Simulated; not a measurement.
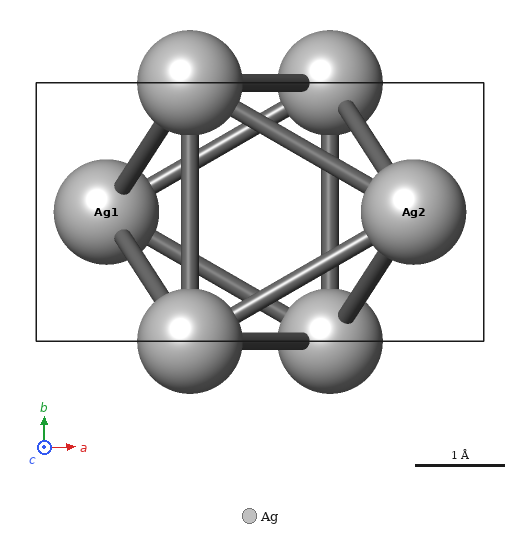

The structure as given in the input (ball-and-stick view of the cell 2 times as large as that of the calculation, set on its symmetry axes, along the c axis; atoms are numbered from 1 in the order of the input). Near neighbours in the crystal (not all of them lie inside the picture): Ag has 12 Ag at 2.72 to 3.04 Å.

# Single-point calculation of Ag

Ag (2 atoms in the cell), computed with DFT, PBEsol, plane waves, PAW, no spin polarisation.

The structure derives from a Materials Project entry. Figures and captions count atoms from 1; the log counts them from 0 in places.

### Input
```yaml
crystal:
  lattice:
    - [2.9222991408, 0.0, 0.0]
    - [-1.4611495704, 2.5307852934, 0.0]
    - [0.0, 0.0, 4.70166181]
  atoms:
    - { symbol: Ag, position: [0.3133333333, 0.6566666667, 0.235] }
    - { symbol: Ag, position: [0.6866666667, 0.3433333333, 0.765] }
kpoints:
  mp_grid: { grid: [12, 12, 7] }
scf:
  occupations: { method: fermi_dirac, width: 0.05 }
hamiltonian:
  xc: pbesol
  pseudopotentials: { kind: paw }
output:
  forces: true
  stress: true
  eigenvalues: true
  efg: { contact_densities: true }
  populations: true
  write_density: true
  write_potential: true
  elf: true
  volumetric_format: npy
basis:
  xc_grid: 4
```

Launch command:
```bash
dft run input.yaml --threads 1 --pin off --max-ram 2048MiB --backend cpu --events-out ev --progress --plain --runs-dir out
```

### The program's output
```
Ag: output.efg is read without spin–orbit coupling, which moves field gradients at and beside such atoms by some per cent and up to a factor of two; PAW files take it under magnetization.noncollinear and magnetization.spin_orbit
Engine: dft, aarch64-unknown-linux-gnu
Pseudopotentials: kind: paw
Pseudopotential: Ag, paw, valence charge 19, recommended cutoff 420 eV (normal), Ag.paw
Functional definition: PBEsol
  exchange = pbesol_x
  correlation = pbesol_c
Crystal: 2 atoms, lattice volume = 34.772 Å³
Basis set: ecut = 420 eV, 687 PW (Γ), exchange–correlation on 80×80×128 points (64 copies of the dense FFT grid, shifted against one another)
Bands: 23, of which v1, the nominal top of the filled ones, is band 19 counted from 1 (18 counted from 0)
Symmetry: 4 space group operations
Space group: C2/m (ITA 12), of the structure as read, at distance tolerance 3.3e-5 Å
k-points: 277 of 1008
Non-local potential: Ag, projectors of the file, l = 0: 3, l = 1: 2, l = 2: 2, l = 3: 1
PAW form: soft (Blöchl's): semilocal exchange-correlation on the pseudo side does not see the compensation charge
PAW frozen core: Ag, regenerated for the run's functional, and the local potential with it (the file was generated under x = pbe(κ = 0.804, μ = 0.2195149727645171), c = pbe(β = 0.06672455060314922))
PAW one-centre angular grid: Ag, 590 points (default); XC on 64 Gauss nodes
Initial density: superposition of atomic densities (neutral atoms: chi_scale 0, normalization atom), corrected by the library's trained network
Initial wavefunctions: pseudopotential atomic-orbital guess
Functional: x = pbesol(κ = 0.804, μ = 0.12345679012345678), c = pbesol(β = 0.046)
SCF iter   1: F=—  HF=-15044.404597 eV  |F-HF|=—  |Δ(HF+E_count)|=         —  Δρ=9.58e-3  dr2=2.94e-2  ethr=1.77e-3  ⟨swp⟩=4.8  Hψ=23870  notcnv=0
preconditioner: auto → Kerker (q_TF=auto, 2.769 Å⁻¹)  [metal: Δε(μ)=0.025 eV  Ē_g=11.066 eV  σ=0.050 eV  W_gap=0.12  n_scr=10 (ndim 8)  ℏωp=29.5 eV  f_vac=0.000  D(μ)=0.71/eV (n_scr^D=2)]
SCF iter   2: F=—  HF=-15044.397056 eV  |F-HF|=—  |Δ(HF+E_count)|=   7.54e-3  Δρ=2.62e-3  dr2=2.20e-3  ethr=7.73e-5  ⟨swp⟩=2.9  Hψ=12715  notcnv=0  defer=19
SCF iter   3: F=—  HF=-15044.396487 eV  |F-HF|=—  |Δ(HF+E_count)|=   5.70e-4  Δρ=1.08e-3  dr2=2.74e-4  ethr=5.78e-6  ⟨swp⟩=2.4  Hψ=8526  notcnv=0  defer=19
SCF iter   4: F=—  HF=-15044.396451 eV  |F-HF|=—  |Δ(HF+E_count)|=   3.54e-5  Δρ=1.81e-4  dr2=1.13e-5  ethr=7.20e-7  ⟨swp⟩=2.9  Hψ=12400  notcnv=0  defer=19
SCF iter   5: F=—  HF=-15044.396442 eV  |F-HF|=—  |Δ(HF+E_count)|=   9.09e-6  Δρ=5.72e-5  dr2=1.38e-6  ethr=2.99e-8  ⟨swp⟩=2.4  Hψ=10634  notcnv=0  defer=19
SCF iter   6: F=-15044.396442 eV  HF=-15044.396442 eV  |F-HF|=3.64e-8  |Δ(HF+E_count)|=   3.09e-7  Δρ=1.12e-5  dr2=5.77e-8  ethr=2.63e-10  ⟨swp⟩=5.6  Hψ=38179  notcnv=0
SCF 1 converged in 6 iterations: F = -15044.396442 eV  dr2 = 5.77e-8
  greatest PAW one-centre occupation: 1.001 electrons in one spin orbital (limit 2), on the Ag atom at site 1 (counted from 0), in its partial waves of l = 0
SCF converged after 6 iterations
Free energy (F): -15044.396442 eV
Harris-Foulkes:  -15044.396442 eV  (|F-HF|=3.64e-8)
Internal energy: -15044.390713 eV  (E = F + TS)
E sigma→0 (E₀):  -15044.393577 eV
Entropy (-TS):   -0.005729 eV (-2.865 meV/atom)
Fermi energy:    16.719534 eV
--- Per-component energies (eV) ---
  E_band       = -487.849259
  E_kinetic    = 1054.224974
  E_local      = -4484.549793  (includes V_loc(G=0)·N_el)
  E_nonlocal   = 165.276590
  E_hartree    = 2034.066299
  E_xc         = -367.040613
  E_vxc        = -468.295916  (∫ρ·V_xc dr)
  E_paw        = -7669.236945  (= ΣΔE_a)
  E_vpaw       = -822.621903  (= ΣTr[D̂ρ^β])
  E_aug_tail   = 0.000591  (compensation charges beyond the density's cutoff)
  E_ewald      = -5777.777295
  E_core_change = 0.645478  (= ΣΔE_core)
  E_smearing   = -0.005729  (= −TS)
  E_closure    = -0.000000  (closes the sum)
  Σ components = -15044.396442   (vs F -15044.396442, Δ=0.00e0)
--- Forces (eV/Å), atoms counted from 1 ---
  atom   1  Ag     0.11474943     0.06625062     0.78416314
  atom   2  Ag    -0.11474943    -0.06625062    -0.78416314
  max |Σ_I F_I| component: 0.00e0 eV/Å
--- Stress (GPa, compression-positive) ---
       -2.838747       0.565555       0.609912
        0.565555      -3.491793       0.352133
        0.609912       0.352133      -1.859051
  P = ⅓ Tr σ = -2.7299 GPa (-27.299 kbar)
--- PAW observables at the nuclei: V_zz in 10²¹ V/m², potentials from the cell's mean, atoms counted from 1 ---
  atom   1  Ag V_zz =    +0.897648   η = 0.0246   by run symmetry: allowed
            electrostatic potential = -7482.465969 V   contact ρ = 946999.362114 e/Å³
  atom   2  Ag V_zz =    +0.897648   η = 0.0246   by run symmetry: allowed
            electrostatic potential = -7482.465969 V   contact ρ = 946999.362114 e/Å³
--- Band table (eV; the first three rows and the last of 277) ---
  k-point 0: bands = ["-75.0637", "-75.0436", "-38.6591", "-38.5140", "-38.4993", "-38.4834", "-38.4772", "-38.4768", "9.0179", "10.4415", "12.0702", "12.0980", "12.1345", "12.2818", "12.3331", "12.6441", "12.8396", "13.6169", "13.8505", "16.4678", "20.3455", "32.0176", "34.1799"]
  k-point 1: bands = ["-75.0630", "-75.0443", "-38.6520", "-38.5129", "-38.4985", "-38.4904", "-38.4782", "-38.4780", "9.1772", "10.4740", "12.0216", "12.0698", "12.0825", "12.2491", "12.3308", "12.7208", "12.9294", "13.6240", "13.8194", "15.5306", "21.5478", "31.8889", "33.8570"]
  k-point 2: bands = ["-75.0612", "-75.0461", "-38.6330", "-38.5134", "-38.5059", "-38.4965", "-38.4815", "-38.4800", "9.6229", "10.5450", "11.9655", "12.0124", "12.0266", "12.1543", "12.2527", "12.9320", "13.1281", "13.6175", "13.7210", "14.0085", "23.8680", "31.4161", "32.8886"]
  k-point 276: bands = ["-75.0445", "-75.0434", "-38.6456", "-38.6334", "-38.5275", "-38.5272", "-38.5206", "-38.5049", "10.4554", "10.6318", "11.0211", "11.4817", "12.5211", "13.1685", "13.5437", "13.8329", "13.9212", "13.9401", "17.1107", "17.5213", "21.2496", "21.5184", "29.2636"]
--- Löwdin populations: 2 sites ---
  site symbol       q [e]
     0     Ag     18.8782
     1     Ag     18.8782
  spilling = 0.006410 (of n_electrons = 38.000000)
```

### File populations.tsv
```
# site	symbol	l	j	q
# orbitals = lowdin
# n_electrons = 38.000000
# spilling = 0.006410
0	Ag	0_4S	-	1.992882
0	Ag	0_5S	-	1.025182
0	Ag	1_4P	-	5.998238
0	Ag	2_4D	-	9.861917
1	Ag	0_4S	-	1.992882
1	Ag	0_5S	-	1.025182
1	Ag	1_4P	-	5.998238
1	Ag	2_4D	-	9.861917
```

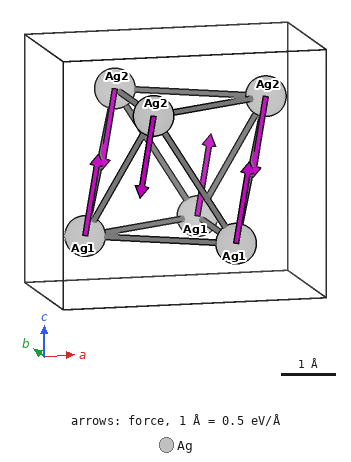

Forces on the atoms as pink arrows (ball-and-stick view of the cell 2 times as large as that of the calculation, set on its symmetry axes, seen slightly off an axis; atoms are numbered from 1 in the order of the input). The largest act on Ag1, Ag2 (0.80 eV/Å). The geometry is not a stationary point of this energy.

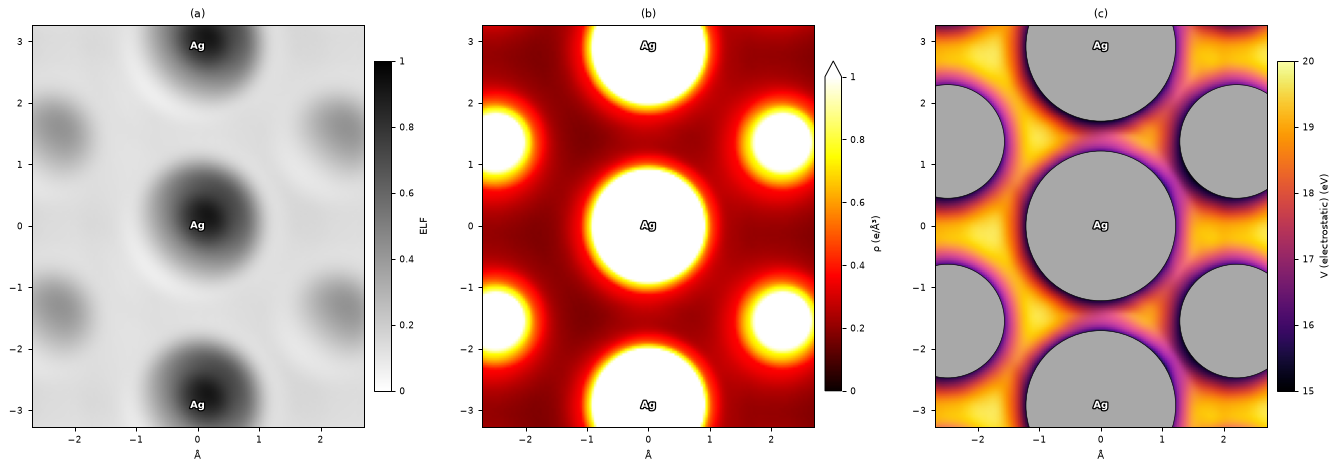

(a) ELF; (b) valence pseudo-density; (c) electrostatic potential (local pseudopotential plus Hartree) felt by an electron on the (110) plane of the conventional cell. Grey discs, where drawn, cover atomic cores. The section cuts through Ag sites. Ag–Ag (2.92 Å): the density is about 0.21 e/Å³ at the midpoint; the ELF is about 0.15 at the midpoint (no localised pair between them). Away from the nuclei the density in this plane falls to 0.12 e/Å³ at its lowest. The strong features right at Ag lie inside the PAW spheres (semicore, d or f shells) and say nothing about bonding. Outside the cores the potential energy rises away from the atoms and is highest about 1.8 Å from the nearest atoms; outside the discs it spans about 4 eV, and its zero is arbitrary. Core electrons are frozen (PAW), so the fields are smoothed inside the atomic spheres.

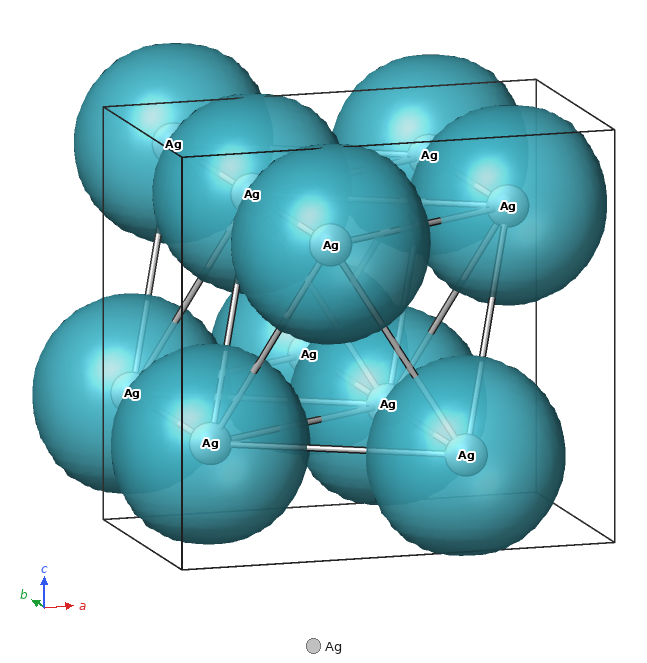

Isosurface of the valence charge density (pseudo) at 0.4 e/Å³ (cyan), seen slightly off an axis. Sticks mark near contacts. The outline is the cell set on symmetry axes. At this value the density breaks into separate islands; it holds about 85 % of the electrons treated as valence (semicore included). It is pinched off along the Ag–Ag (2.72 Å), Ag–Ag (2.81 Å), Ag–Ag (2.92 Å) and Ag–Ag (3.04 Å) contacts. On the grid the lowest density along these lines, outside the cores, is 0.29 e/Å³ (Ag–Ag, 2.72 Å), 0.25 e/Å³ (Ag–Ag, 2.81 Å), 0.21 e/Å³ (Ag–Ag, 2.92 Å) and 0.17 e/Å³ (Ag–Ag, 3.04 Å).

### Key numbers

- outcome: converged
- space group (tolerance 0.01 Å): C2/m (12)
- electrons treated: 38
- free energy: −15044.3964 eV
- Fermi energy: 16.720 eV
- pressure: −2.73 GPa
- largest force (length of the vector): 0.795 eV/Å
- hardware: 1 thread of Arm Neoverse V2, 24 GiB of memory available, shared host
- wall time: 13 s
- peak memory: 0.45 GiB

### Notes

Settings chosen away from the usual ones: basis.xc_grid = 4. Warnings of the run: the field gradients leave out spin–orbit coupling.
